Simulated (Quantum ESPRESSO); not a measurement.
# Atomic motion in the optical modes of LaN

LaN, tetragonal, space group P4/nmm (No. 129); a = 4.359 Å and c = 3.550 Å. The arrows show how the atoms move in two of the vibrations at the zone centre; half a period later all arrows turn round. Modes computed with LDA in Quantum ESPRESSO (a plane-wave cutoff of 612 eV and 6 × 6 × 6 k-points), at the computed lattice constants.

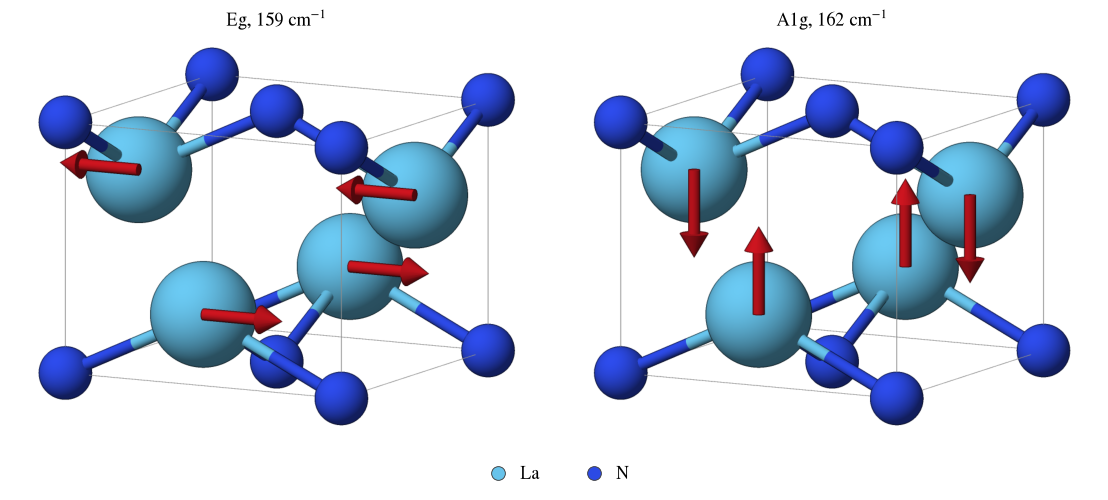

- The Eg mode at 159 cm⁻¹ is twofold, so the motion can also point elsewhere; in it the N atoms stay at rest and the La atoms move. It absorbs no infrared light.
- The A1g mode at 162 cm⁻¹: only La atoms move. It absorbs no infrared light.

This is not the usual form of LaN, which has the space group Fm3̄m.

Measured cost of this study's runs, whether or not they are used above (LDA, LaN, 4 atoms, k-mesh 6×6×6, cutoff 45 Ry), on shared hosts:

| program | run | hardware | wall time |
| --- | --- | --- | --- |
| Quantum ESPRESSO's pw.x | SCF | 4 MPI ranks of Arm Neoverse V2 | 21 s |
| Quantum ESPRESSO's ph.x | phonons by linear response | 4 MPI ranks of Arm Neoverse V2 | 7.3 min |
| Quantum ESPRESSO's dynmat.x | zone-centre modes, IR and Raman | 1 thread of Arm Neoverse V2 | 0.48 s |

Each time is that of one step. Some steps read the files of earlier runs, which need not all be listed here.

[This study's Quantum ESPRESSO runs used version 7.5.]
